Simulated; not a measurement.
**Run report: C2H9InO2, molecular dynamics**

- system: C2H9InO2
- method: RKS revPBE/def2-SVP

The geometry comes from this level: PBE0-D4/def2-TZVP. Figures and captions count atoms from 1; the log counts them from 0 in places.

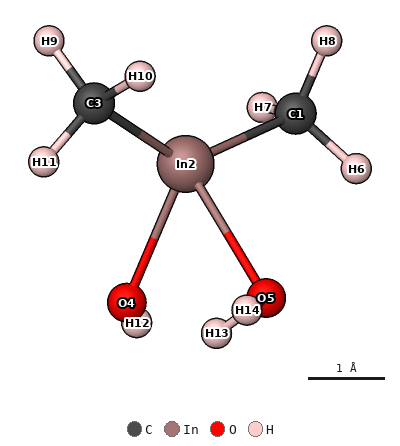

Figure 1. The input geometry (ball-and-stick view, seen at a tilt; atoms are numbered from 1 in the order of the input). Sticks mark near contacts.

Input:
```yaml
crystal:
  periodic: [false, false, false]
  atoms:
    - {symbol: C, position_ang: [-1.836681, 1.249669, 0.427304]}
    - {symbol: In, position_ang: [-0.242199, -0.156877, 0.166321]}
    - {symbol: C, position_ang: [1.041324, -1.378053, 1.367790]}
    - {symbol: O, position_ang: [-0.178009, -0.870763, -1.787544]}
    - {symbol: O, position_ang: [1.394659, 1.018350, -1.136249]}
    - {symbol: H, position_ang: [-1.679514, 2.087422, -0.253740]}
    - {symbol: H, position_ang: [-2.792882, 0.780701, 0.188076]}
    - {symbol: H, position_ang: [-1.879550, 1.626304, 1.449493]}
    - {symbol: H, position_ang: [0.459085, -2.021827, 2.028758]}
    - {symbol: H, position_ang: [1.698734, -0.763256, 1.984809]}
    - {symbol: H, position_ang: [1.645512, -2.006768, 0.712597]}
    - {symbol: H, position_ang: [-0.969457, -0.748255, -2.313847]}
    - {symbol: H, position_ang: [1.005438, 0.365311, -1.784212]}
    - {symbol: H, position_ang: [2.320541, 0.788641, -1.020858]}
basis:
  gaussian: {orbitals: def2-SVP}
hamiltonian: {xc: {name: revPBE}}
md: {timestep: 2 fs, n_steps: 20, ensemble: nvt_langevin, temperature: 1500, initial_velocities: maxwell_boltzmann, friction: 0.01, seed: 580}
```

Run on 4 threads of Arm Neoverse V1, 23 GiB of memory available, shared host.

Launch command:
```bash
dft run in.yaml --threads 4 --pin off --events-out ev --progress --plain --max-ram 11315MiB
```

Log:
```
Functional definition: revPBE
  name "revPBE"
  cite "Zhang & Yang, Phys. Rev. Lett. 80, 890 (1998) doi:10.1103/PhysRevLett.80.890"
  cite "Perdew, Burke & Ernzerhof, Phys. Rev. Lett. 77, 3865 (1996) doi:10.1103/PhysRevLett.77.3865"
  parameter kappa = 1.245
  parameter beta = 0.06672455060314922
  exchange = pbe_x(kappa = kappa, mu = beta*pi^2/3)
  correlation = pbe_c(beta = beta)
1440 factors; their error is unknown
mean field evaluation 1: about -11460.6199 eV, gradient 1.0e2 eV
mean field evaluation 2: about -11384.1019 eV, gradient 2.0e2 eV
mean field evaluation 4: about -11483.6756 eV, gradient 9.9e0 eV
mean field evaluation 8: about -11483.8951 eV, gradient 1.2e-1 eV
mean field evaluation 16: about -11483.8594 eV, gradient 1.1e-3 eV
mean field -11483.85938272 eV, -422.0240482757 hartree, gradient 3.3e-5 eV, S^2 0.000000; 0 other end points of the search recorded, 0 dependent functions left out
the calculation of the forces begins
reference -11483.85944887 eV, -422.0240507063 hartree; 29, 29 occupied and 98, 98 virtual orbitals, 1440 factors
md step     0: t =     0.00 fs  T =  1392.9 K  F+E_penalty+E_count = -11483.85938272 eV  E_kin = 2.520570 eV  (29 SCF iters)
these checks for a lower state are left out or cut short: starts, cluster_reference, orbital_swaps, neighbouring_geometries, increment
1440 factors; their error is unknown
mean field -11482.96795972 eV, -421.9912890846 hartree, gradient 1.9e-5 eV, S^2 0.000000; 0 other end points of the search recorded, 0 dependent functions left out
[... from here on the field's lines of each further geometry are left out, up to the last ...]
md step     1: t =     2.00 fs  T =  1082.4 K  F+E_penalty+E_count = -11482.96795972 eV  E_kin = 1.958725 eV  (30 SCF iters)
md step     2: t =     4.00 fs  T =   957.2 K  F+E_penalty+E_count = -11482.75103612 eV  E_kin = 1.732278 eV  (31 SCF iters)
md step     3: t =     6.00 fs  T =  1062.3 K  F+E_penalty+E_count = -11482.89183180 eV  E_kin = 1.922374 eV  (29 SCF iters)
md step     4: t =     8.00 fs  T =   997.2 K  F+E_penalty+E_count = -11482.14849608 eV  E_kin = 1.804510 eV  (28 SCF iters)
md step     5: t =    10.00 fs  T =  1300.7 K  F+E_penalty+E_count = -11482.12743913 eV  E_kin = 2.353760 eV  (34 SCF iters)
md step     6: t =    12.00 fs  T =   817.0 K  F+E_penalty+E_count = -11481.42751257 eV  E_kin = 1.478388 eV  (31 SCF iters)
md step     7: t =    14.00 fs  T =  1054.9 K  F+E_penalty+E_count = -11481.77330194 eV  E_kin = 1.909073 eV  (32 SCF iters)
md step     8: t =    16.00 fs  T =  1418.6 K  F+E_penalty+E_count = -11482.85695651 eV  E_kin = 2.567182 eV  (35 SCF iters)
md step     9: t =    18.00 fs  T =  3635.6 K  F+E_penalty+E_count = -11478.24949905 eV  E_kin = 6.579163 eV  (36 SCF iters)
WARN: at step 10 the energy moved +33601.8 meV off the work of the forces, which amounts to +9284.104 K. Such steps counted: 1; another is reported when that count doubles or it is the largest. The electronic state may have changed, which in a crystal more k-points or another scf.occupations.width can prevent. At a collision, shorten md.timestep. If it recurs at most steps, use a smearing in place of tetrahedra, or tighten scf.convergence.dr2_threshold (accuracy in a Gaussian basis)
md step    10: t =    20.00 fs  T = 15768.3 K  F+E_penalty+E_count = -11478.13096865 eV  E_kin = 28.535033 eV  (81 SCF iters)
md step    11: t =    22.00 fs  T = 14494.8 K  F+E_penalty+E_count = -11476.94683522 eV  E_kin = 26.230329 eV  (60 SCF iters)
md step    12: t =    24.00 fs  T = 13653.9 K  F+E_penalty+E_count = -11476.52540851 eV  E_kin = 24.708659 eV  (50 SCF iters)
md step    13: t =    26.00 fs  T = 13089.5 K  F+E_penalty+E_count = -11476.47866221 eV  E_kin = 23.687350 eV  (52 SCF iters)
md step    14: t =    28.00 fs  T = 12444.9 K  F+E_penalty+E_count = -11476.56040851 eV  E_kin = 22.520842 eV  (294 SCF iters)
md step    15: t =    30.00 fs  T = 12355.0 K  F+E_penalty+E_count = -11476.72499129 eV  E_kin = 22.358096 eV  (98 SCF iters)
md step    16: t =    32.00 fs  T = 11838.6 K  F+E_penalty+E_count = -11476.86062631 eV  E_kin = 21.423612 eV  (96 SCF iters)
md step    17: t =    34.00 fs  T = 10911.1 K  F+E_penalty+E_count = -11476.57037951 eV  E_kin = 19.745083 eV  (75 SCF iters)
md step    18: t =    36.00 fs  T = 10488.6 K  F+E_penalty+E_count = -11476.26496794 eV  E_kin = 18.980652 eV  (42 SCF iters)
md step    19: t =    38.00 fs  T =  9929.7 K  F+E_penalty+E_count = -11475.89500377 eV  E_kin = 17.969165 eV  (42 SCF iters)
the calculation of the forces begins
reference -11475.94506152 eV, -421.7332023360 hartree; 29, 29 occupied and 98, 98 virtual orbitals, 1440 factors
1440 factors; their error is unknown
mean field evaluation 288: about -11475.8082 eV, gradient 6.3e-2 eV
mean field -11475.94496884 eV, -421.7331989301 hartree, gradient 1.5e-5 eV, S^2 0.000000; 3 other end points of the search recorded, 0 dependent functions left out
the calculation of the forces begins
reference -11475.94506152 eV, -421.7332023360 hartree; 29, 29 occupied and 98, 98 virtual orbitals, 1440 factors
md step    20: t =    40.00 fs  T =  9754.1 K  F+E_penalty+E_count = -11475.94496884 eV  E_kin = 17.651443 eV  (157 SCF iters)
```

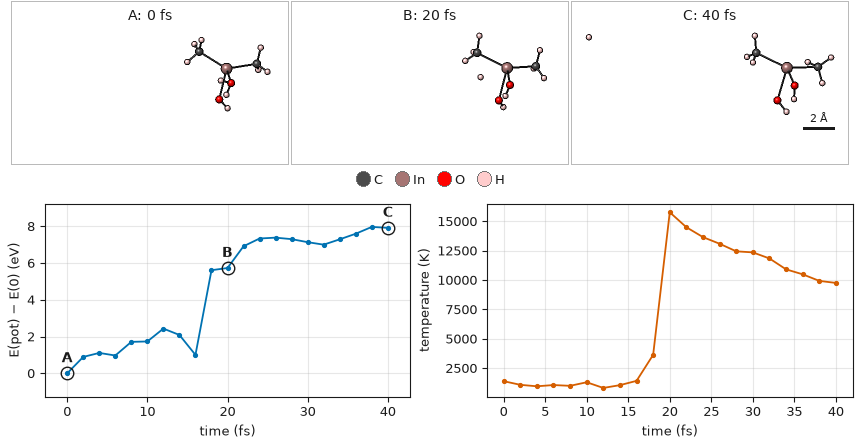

Figure 2. Frames of the molecular dynamics (ball-and-stick, seen at a tilt) above the curves, on which the letters mark them. The trajectory kept here has 21 frames over 40 fs. The temperature starts at 1393 K, ranges from 817 to 15768 K and averages 12248 K over the second half. The potential energy ends 7.914 eV above its first value. After an unweighted best fit of the last frame on the first, the root-mean-square displacement is 3.56 Å, and H14 has moved furthest (12.31 Å).

```
Total energy: -11475.94506152 eV, -421.7332023360 hartree
Atom 0 at    -2.292709     1.149002     0.218647 Å, force    -1.389042    -1.833678     1.164761 eV/Å
Atom 1 at    -0.231970    -0.056626     0.130804 Å, force    -0.197386     1.020954    -0.956495 eV/Å
Atom 2 at     0.703752    -1.783381     1.222241 Å, force    -1.433009    -0.584838     1.822831 eV/Å
Atom 3 at    -0.188504    -0.873251    -1.947738 Å, force    -0.448585    -0.128803    -0.186016 eV/Å
Atom 4 at     1.124587     1.184036    -1.258133 Å, force    -0.644141    -0.593163     0.289054 eV/Å
Atom 5 at    -2.235022     1.437371    -0.885395 Å, force    -0.707571    -0.698457     1.013582 eV/Å
Atom 6 at    -2.794484     0.134978     0.667639 Å, force     0.887910     1.194435    -2.075487 eV/Å
Atom 7 at    -3.038966     1.758063     0.834428 Å, force     1.598606     0.600734    -0.427210 eV/Å
Atom 8 at     0.161329    -2.788173     1.092274 Å, force     0.448365     1.294068    -0.047375 eV/Å
Atom 9 at     1.031974    -1.645380     2.317542 Å, force    -0.421690     0.110611    -1.387600 eV/Å
Atom 10 at     1.486290    -1.648427     0.519588 Å, force     1.826349    -0.547923    -0.752636 eV/Å
Atom 11 at    -0.743594    -0.539357    -2.700030 Å, force     0.095247    -0.202864     0.670443 eV/Å
Atom 12 at     0.670178     0.834895    -2.089809 Å, force     0.385007     0.368961     0.872069 eV/Å
Atom 13 at    13.027062    -7.558213     1.965731 Å, force    -0.000061    -0.000037     0.000078 eV/Å
Dipole moment:    -1.027814     0.118938     0.155274 e Å
```

Trajectory as extended XYZ (Å, eV, eV/Å), 7 of the 21 frames kept, from step=0 to step=20:
```
14
Properties=species:S:1:pos:R:3:forces:R:3 step=0 time_fs=0.0 energy=-11483.85938 temperature=1392.9
C    -1.8367    1.2497    0.4273    0.0298  -0.0273   0.0229
In   -0.2422   -0.1569    0.1663   -0.1035   0.0878   0.3841
C     1.0413   -1.3781    1.3678   -0.0320   0.0402  -0.0312
O    -0.1780   -0.8708   -1.7875    0.7303  -0.4253  -0.2093
O     1.3947    1.0184   -1.1362   -0.3124   0.9157   0.2601
H    -1.6795    2.0874   -0.2537    0.0876   0.4529  -0.3533
H    -2.7929    0.7807    0.1881   -0.5112  -0.2559  -0.1214
H    -1.8796    1.6263    1.4495   -0.0283   0.2121   0.5538
H     0.4591   -2.0218    2.0288   -0.3201  -0.3486   0.3482
H     1.6987   -0.7633    1.9848    0.3559   0.3248   0.3381
H     1.6455   -2.0068    0.7126    0.3212  -0.3463  -0.3448
H    -0.9695   -0.7483   -2.3138   -0.6749   0.1264  -0.4512
H     1.0054    0.3653   -1.7842   -0.2195  -0.4928  -0.4414
H     2.3205    0.7886   -1.0209    0.6772  -0.2637   0.0453
14
Properties=species:S:1:pos:R:3:forces:R:3 step=3 time_fs=6.0 energy=-11482.89183 temperature=1062.3
C    -1.8315    1.1368    0.3301   -3.7635   3.8204   1.1991
In   -0.2430   -0.1228    0.1862    1.3813  -1.5510  -1.4094
C     0.9684   -1.4748    1.3413    2.1911  -0.7587   0.6509
O    -0.1621   -0.8727   -1.8281    1.6194   0.0875   0.7187
O     1.4657    0.9749   -1.1652   -2.3211   0.2194  -1.0510
H    -1.8606    2.1170   -0.2642    0.8699  -0.9585  -0.0608
H    -2.9868    0.9404    0.2123    1.8148  -0.7298   0.2984
H    -1.7768    1.6319    1.3744   -0.1645  -0.7138  -0.7471
H     0.2613   -2.1557    1.9144    0.7754   0.5821  -0.0859
H     1.6465   -0.8307    2.0083   -1.1129  -0.5917   0.0536
H     1.8301   -2.1403    0.8787   -1.8591   0.9274  -0.0065
H    -1.0078   -0.8908   -2.2480   -1.4010   0.0849  -0.8848
H     0.9970    0.3314   -1.8973    0.7159   0.3647   1.3562
H     2.3341    0.6917   -0.9102    1.2543  -0.7831  -0.0316
14
Properties=species:S:1:pos:R:3:forces:R:3 step=7 time_fs=14.0 energy=-11481.77330 temperature=1054.9
C    -1.9710    1.1074    0.2762    1.6194   1.9012  -0.5259
In   -0.2362   -0.0940    0.1898    0.7439  -2.0017  -1.7572
C     0.9167   -1.5892    1.3291    0.6218  -0.0726  -0.8643
O    -0.1516   -0.8562   -1.8780    2.2597   0.3668   1.4289
O     1.5347    0.9246   -1.1884    5.0911  -2.7231   1.3134
H    -1.7596    1.9501   -0.4838   -0.7383  -0.9269   0.9400
H    -2.9768    0.7835    0.4100   -1.3583  -0.8594  -0.6533
H    -1.7483    1.4652    1.2728    0.0549   1.1922   0.9136
H     0.0936   -2.1817    1.7021   -0.7136  -0.9250   0.1956
H     1.2301   -1.0398    2.2095    0.9420   0.1431   0.6690
H     1.7092   -2.2821    0.8393   -1.0251   1.2720   0.5519
H    -1.0377   -1.0206   -2.1157   -2.1801  -0.3079  -0.9774
H     1.1771    0.2281   -1.8096   -0.8905  -0.0824  -0.5099
H     2.6034    0.2565   -0.9585   -4.4269   3.0239  -0.7244
14
Properties=species:S:1:pos:R:3:forces:R:3 step=10 time_fs=20.0 energy=-11478.13097 temperature=15768.3
C    -2.0779    1.1287    0.2832    0.4852  -1.0681   1.8966
In   -0.2268   -0.0800    0.1805    0.5129  -0.8421  -0.4484
C     0.8788   -1.6457    1.3041   -3.6600   0.9043   2.6586
O    -0.1554   -0.8338   -1.8816   -1.7469  -0.3597  -0.3725
O     1.5829    0.9067   -1.1968    0.2452  -1.9677   0.1193
H    -1.9169    1.7294   -0.5891   -0.2863   0.9993  -0.8442
H    -3.0424    0.5061    0.2744    1.1404   0.8097   0.2056
H    -1.7873    1.6584    1.2569   -1.1294  -0.1508  -0.9951
H    -0.0385   -2.3346    1.5053    1.0778   0.5121  -0.4236
H     1.0802   -1.2835    2.3721    0.5415  -0.3630  -1.1944
H     1.5983   -2.2066    0.7845    1.7013  -0.8157  -0.8499
H    -1.0966   -0.9971   -2.2417    1.7378   0.4528   0.4180
H     1.0138    0.2326   -1.8001    1.1335   0.6531   0.3940
H     3.3296   -0.3522   -0.6435   -1.7532   1.2357  -0.5640
14
Properties=species:S:1:pos:R:3:forces:R:3 step=13 time_fs=26.0 energy=-11476.47866 temperature=13089.5
C    -2.1738    1.1396    0.3032    1.0877  -0.5745  -3.0653
In   -0.2184   -0.0746    0.1618    0.3641   0.5280  -0.2313
C     0.7850   -1.6985    1.2873    1.8777  -0.6787  -1.5250
O    -0.1565   -0.8171   -1.8879   -0.4466   0.1502   0.0084
O     1.4601    1.0001   -1.2429   -0.6245   0.2883   0.7542
H    -2.1695    1.5986   -0.7616    0.2858  -0.0209   1.2983
H    -2.9041    0.2985    0.0880   -0.0709   0.8846   1.5267
H    -2.0757    1.9416    1.0649   -0.8201  -0.6460   0.1820
H    -0.0453   -2.4296    1.1837    0.2958  -0.2781   0.4055
H     1.1353   -1.5219    2.3249   -0.3635   0.0511  -0.0856
H     1.7357   -2.0675    0.6307   -2.0650   0.8327   1.2345
H    -0.9761   -0.8166   -2.4159   -0.1941  -0.1759  -0.0928
H     0.9021    0.4721   -1.8838    0.6732  -0.3624  -0.4084
H     6.4352   -2.6733    0.2937    0.0004   0.0015  -0.0010
14
Properties=species:S:1:pos:R:3:forces:R:3 step=17 time_fs=34.0 energy=-11476.57038 temperature=10911.1
C    -2.2545    1.1376    0.2532    1.1299   0.6030   0.4054
In   -0.2232   -0.0679    0.1435    0.0471   1.3136  -0.7956
C     0.7282   -1.7653    1.2544    1.2949   1.6094  -2.3262
O    -0.1773   -0.8346   -1.9129    0.6422  -0.7923   1.0410
O     1.2751    1.1152   -1.2716    0.2948   0.3621   2.2250
H    -2.2123    1.5480   -0.7539   -0.4049  -0.2719  -0.6869
H    -2.8316    0.2858    0.5104   -1.0883  -1.7776  -0.6278
H    -2.7425    1.8683    0.9070    0.8539   0.7800   0.6318
H     0.0508   -2.5599    1.0462   -0.6689  -1.2530  -0.2015
H     1.0428   -1.6445    2.2610    0.1701   0.3248   1.4904
H     1.6122   -1.6866    0.5384   -0.5941  -0.7212   0.7463
H    -0.8241   -0.6457   -2.5887   -1.0224   0.2939  -0.6558
H     0.7681    0.6366   -1.9388   -0.6544  -0.4706  -1.2463
H    10.3084   -5.5932    1.2974   -0.0001  -0.0001   0.0002
14
Properties=species:S:1:pos:R:3:forces:R:3 step=20 time_fs=40.0 energy=-11475.94497 temperature=9754.1
C    -2.2927    1.1490    0.2186   -1.3890  -1.8337   1.1648
In   -0.2320   -0.0566    0.1308   -0.1974   1.0210  -0.9565
C     0.7038   -1.7834    1.2222   -1.4330  -0.5848   1.8228
O    -0.1885   -0.8733   -1.9477   -0.4486  -0.1288  -0.1860
O     1.1246    1.1840   -1.2581   -0.6441  -0.5932   0.2891
H    -2.2350    1.4374   -0.8854   -0.7076  -0.6985   1.0136
H    -2.7945    0.1350    0.6676    0.8879   1.1944  -2.0755
H    -3.0390    1.7581    0.8344    1.5986   0.6007  -0.4272
H     0.1613   -2.7882    1.0923    0.4484   1.2941  -0.0474
H     1.0320   -1.6454    2.3175   -0.4217   0.1106  -1.3876
H     1.4863   -1.6484    0.5196    1.8263  -0.5479  -0.7526
H    -0.7436   -0.5394   -2.7000    0.0952  -0.2029   0.6704
H     0.6702    0.8349   -2.0898    0.3850   0.3690   0.8721
H    13.0271   -7.5582    1.9657   -0.0001   0.0000   0.0001
```

Key numbers:

```json
{"quantity": "outcome", "value": "finished"}
{"quantity": "mean temperature over the second half", "value": "12248 K"}
{"quantity": "trajectory", "value": "20 steps, 40 fs"}
{"quantity": "ensemble", "value": "nvt_langevin"}
{"quantity": "temperature in the input", "value": "1500 K"}
{"quantity": "time step", "value": "2 fs"}
{"quantity": "potential energy (last step)", "value": "−11475.9451 eV"}
{"quantity": "SCF solution under orbital rotations (last step)", "value": "stable"}
{"quantity": "largest force (length of the vector) (last step)", "value": "2.578 eV/Å"}
{"quantity": "dipole moment (last step)", "value": "5.03 D"}
{"quantity": "wall time", "value": "51 s (CPU time 3.2 min)"}
{"quantity": "peak memory", "value": "0.51 GiB"}
```

Remarks:

So short a trajectory is not equilibrated. The logged temperature at the start can lie below the typed one, since it is counted over all degrees of freedom. The mean temperature stays far from the 1500 K of the thermostat over the second half: the run isn't equilibrated.
